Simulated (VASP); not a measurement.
# A VASP study of SrTiO3 (PBE): structure first, properties next, part 4 of 6

What structure does SrTiO3 take at this level, and what are its properties? The start is a cell from a database of measured crystal structures.

VASP 6.6.1; PBE; plane waves and PAW (Sr_sv, Ti_sv, O).

So far, gap on the k-mesh (eV): 1.88 in steps 2, 3 and 4. The relaxed cell has a = 5.565, c = 7.900 Å (conventional setting).

## (6) Density of states (PBE)

A density of states needs more k-points than a total energy; ISMEAR = -5 takes tetrahedra, and LORBIT projects the states on the PAW spheres. The mesh is finer than in the run before.

Input file INCAR:

```
SYSTEM = SrTiO3
PREC = Accurate
ENCUT = 520
EDIFF = 1E-06
NELM = 100
ISMEAR = -5
SIGMA = 0.05
LREAL = .FALSE.
ALGO = Normal
GGA = PE
NBANDS = 64
LASPH = .TRUE.
LORBIT = 11
LWAVE = .FALSE.
LCHARG = .FALSE.
KPAR = 8
NEDOS = 2001
```

Input file POSCAR:

```
SrTiO3
1.0
   -2.7823153372      2.7823153372      3.9501085157
    2.7823153372     -2.7823153372      3.9501085157
    2.7823153372      2.7823153372     -3.9501085157
Sr Ti O
2 2 6
Direct
    0.7500000000      0.2500000000      0.5000000000
    0.2500000000      0.7500000000      0.5000000000
    0.0000000000      0.0000000000      0.0000000000
    0.5000000000      0.5000000000      0.0000000000
    0.2500000000      0.2500000000      0.0000000000
    0.7500000000      0.7500000000      0.0000000000
    0.7298711108      0.2298711108      0.9597422216
    0.2298711108      0.2701288892      0.5000000000
    0.2701288892      0.7701288892      0.0402577784
    0.7701288892      0.7298711108      0.5000000000
```

Input file KPOINTS:

```
Automatic mesh
0
Gamma
8 8 8
0 0 0
```

The projector-augmented-wave data sets are Sr_sv, Ti_sv and O (PBE family, release 64).

Command:

```
$ mpirun -np 8 vasp_std
```

Output:

```text
[... set-up lines as in an earlier step ...]
 entering main loop
       N       E                     dE             d eps       ncg     rms          rms(c)
DAV:   1     0.896811755725E+03    0.89681E+03   -0.37986E+04  7552   0.136E+03
DAV:   2     0.240300945084E+02   -0.87278E+03   -0.79698E+03  7736   0.406E+02
DAV:   3    -0.940673977056E+02   -0.11810E+03   -0.11515E+03  9256   0.147E+02
DAV:   4    -0.100877400355E+03   -0.68100E+01   -0.67688E+01 11360   0.327E+01
DAV:   5    -0.101136661697E+03   -0.25926E+00   -0.25913E+00  9936   0.525E+00    0.366E+01
DAV:   6    -0.807809153585E+02    0.20356E+02   -0.55645E+01 10504   0.561E+01    0.216E+01
DAV:   7    -0.804668659155E+02    0.31405E+00   -0.99375E+00  9024   0.212E+01    0.152E+01
DAV:   8    -0.804082625088E+02    0.58603E-01   -0.15423E+00  9192   0.120E+01    0.446E+00
DAV:   9    -0.802367036499E+02    0.17156E+00   -0.47484E-01 10024   0.532E+00    0.158E+00
DAV:  10    -0.802230905118E+02    0.13613E-01   -0.79139E-02 10016   0.153E+00    0.856E-01
DAV:  11    -0.802151991081E+02    0.78914E-02   -0.14132E-02 10056   0.127E+00    0.150E-01
DAV:  12    -0.802151083867E+02    0.90721E-04   -0.29481E-03  9496   0.390E-01    0.934E-02
DAV:  13    -0.802151695847E+02   -0.61198E-04   -0.51335E-04 10624   0.114E-01    0.465E-02
DAV:  14    -0.802151639177E+02    0.56670E-05   -0.62346E-05  9856   0.551E-02    0.262E-02
DAV:  15    -0.802151627565E+02    0.11612E-05   -0.65515E-06  9024   0.135E-02    0.749E-03
DAV:  16    -0.802151623574E+02    0.39912E-06   -0.23381E-06  7528   0.114E-02
   1 F= -.80215162E+02 E0= -.80215162E+02  d E =0.000000E+00
```

Run time: 54 s. Hardware: 8 MPI ranks of Intel Xeon 6975P-C (Granite Rapids), shared host; peak memory 4.3 GiB.

From OUTCAR (step 6):

```text
   k-points           NKPTS =     59   k-points in BZ     NKDIM =     59   number of bands    NBANDS=     64

   NELECT =      80.0000    total number of electrons

 E-fermi :   3.8778

 k-point     1 :       0.0000    0.0000    0.0000
  band No.  band energies     occupation
    ...
     36       3.5484      2.00000
     37       3.5484      2.00000
     38       3.7744      2.00000
     39       3.8668      2.00000
     40       3.8668      2.00000
     41       5.7456      0.00000
     42       5.7456      0.00000
     43       5.7562      0.00000
     44       7.8314      0.00000
     45       8.0195      0.00000
    ...

  Total       -0.0567585     -0.0567585     -0.0419126      0.0000000      0.0000000      0.0000000
  in kB       -0.7434639     -0.7434639     -0.5490019      0.0000000      0.0000000      0.0000000
  external PRESSURE =      -0.6786433 kB  Pullay stress =       0.0000000 kB

 POSITION                                       TOTAL-FORCE (eV/Angst)
 -----------------------------------------------------------------------------------
      0.00000      2.78232      1.97505        -0.000000     -0.000000      0.000000
      2.78232      0.00000      1.97505        -0.000000     -0.000000      0.000000
      0.00000      0.00000      0.00000        -0.000000     -0.000000      0.000000
      0.00000      0.00000      3.95011        -0.000000     -0.000000      0.000000
      0.00000      0.00000      1.97505        -0.000000     -0.000000      0.000000
      0.00000      0.00000      5.92516        -0.000000     -0.000000      0.000000
      1.27915      4.06146     -0.00000        -0.001111     -0.001111     -0.000000
      1.50317      1.27915      0.00000         0.001111     -0.001111      0.000000
      1.50317     -1.27915      3.95011         0.001111      0.001111      0.000000
      1.27915      1.50317      3.95011        -0.001111      0.001111      0.000000
 -----------------------------------------------------------------------------------
    total drift:                               -0.000000     -0.000000      0.000000

  FREE ENERGIE OF THE ION-ELECTRON SYSTEM (eV)
  ---------------------------------------------------
  free  energy   TOTEN  =       -80.2151623574 eV

  energy  without entropy=      -80.2151623574  energy(sigma->0) =      -80.21516236

[... 7 parts as in an earlier step ...]

[... 9 further parts left out ...]
```

This step gave:

| Item | Value |
| --- | --- |
| SCF cycles | 16 |
| irreducible k-points | 59 |
| Fermi energy | 3.878 eV |
| pressure | -0.06786 GPa |
| valence top at k | -0.125, 0.125, 0 |
| gap on the k-mesh | 1.878 eV |
| least direct gap on the k-mesh | 1.879 eV |

The density of states has structure finer than the step of the table below, so its rows give means over 1 eV, whole bins alone (the curve runs from -12.0 to 4.46 eV). Peaks (eV: height): total -4.2: 11.1, -2.7: 21.4, -1.0: 14.0, 3.7: 13.9; O p -4.2: 5.59, -2.7: 11.6, -1.0: 9.29, -0.5: 5.39; Ti d -3.8: 2.14, 3.7: 10.5; Ti p -2.7: 1.12; Sr d -2.7: 0.365, -1.0: 0.174, 3.8: 0.110.

States under -12.0 eV and over 4.5 eV are left out. The density of states by energy, zero at the valence-band top; means over each step; 7 of 8 lines; values in states/eV/cell:

| energy (eV) | total | O p | Ti d | Ti p | Sr d | Ti s | Sr p |
| --- | --- | --- | --- | --- | --- | --- | --- |
| -6 | 0 | 0 | 0 | 0 | 0 | 0 | 0 |
| -5 | 0.00151 | 8.1e-4 | 1.5e-5 | 3.8e-6 | 0 | 2.6e-4 | 0 |
| -4 | 7.54 | 3.74 | 1.38 | 0.0958 | 0.0403 | 0.253 | 0.0427 |
| -3 | 10.9 | 5.68 | 1.17 | 0.384 | 0.140 | 0.0514 | 0.158 |
| -2 | 5.21 | 3.01 | 0.358 | 0.0929 | 0.0694 | 0.0376 | 0.0383 |
| -1 | 9.91 | 6.63 | 0.285 | 0.0986 | 0.108 | 0.0100 | 0.0682 |
| 0 | 2.45 | 1.78 | 0.0108 | 0.00478 | 0.0225 | 5.0e-4 | 0.00483 |
| 1 | 0 | 0 | 0 | 0 | 0 | 0 | 0 |
| 2 | 1.16 | 0.0645 | 0.907 | 1.2e-4 | 0.00998 | 1.1e-4 | 2.4e-4 |
| 3 | 4.92 | 0.584 | 3.69 | 0.00299 | 0.0358 | 0.00108 | 0.00389 |

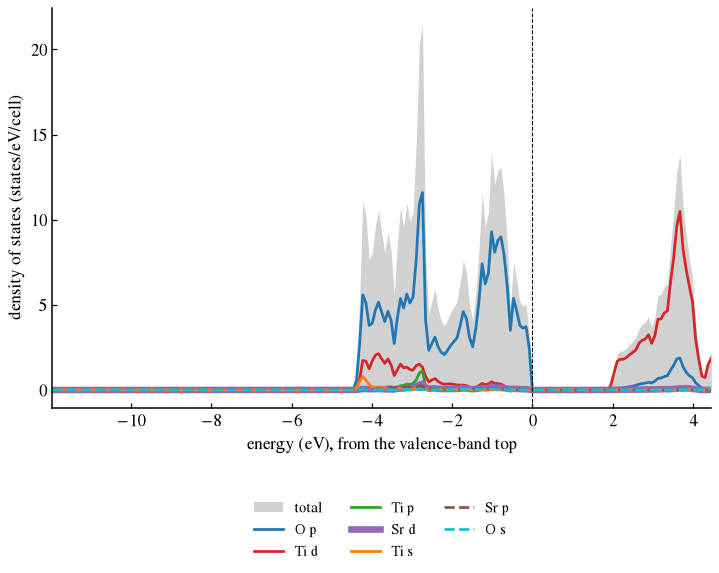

Density of states, plotted against energy.

The gap on this mesh is 1.88 eV. In the top eV of the valence band the largest shares in the PAW spheres are O p 70 %. The rest lies in smaller channels or between the spheres.

(Continued in part 5 of 6.)

[Lines on the potential files, build, host, timing and source positions are cut from VASP's logs without a mark.]

[Logs are printed without paths, hosts, clocks, repeated set-up lines and the standing remarks that a program may print on its own settings, such as how far it seeks lower states.]

[Hosts, paths, dates, database ids (printed as entryN), source tags and the programs' standing remarks are cut or masked in the printed files.]

[A measured line is paired with the nearest computed mode of its activity, which favours agreement.]

[In band tables of VASP the shares of atoms and orbitals are scaled to a sum of 1 inside the atoms' spheres.]
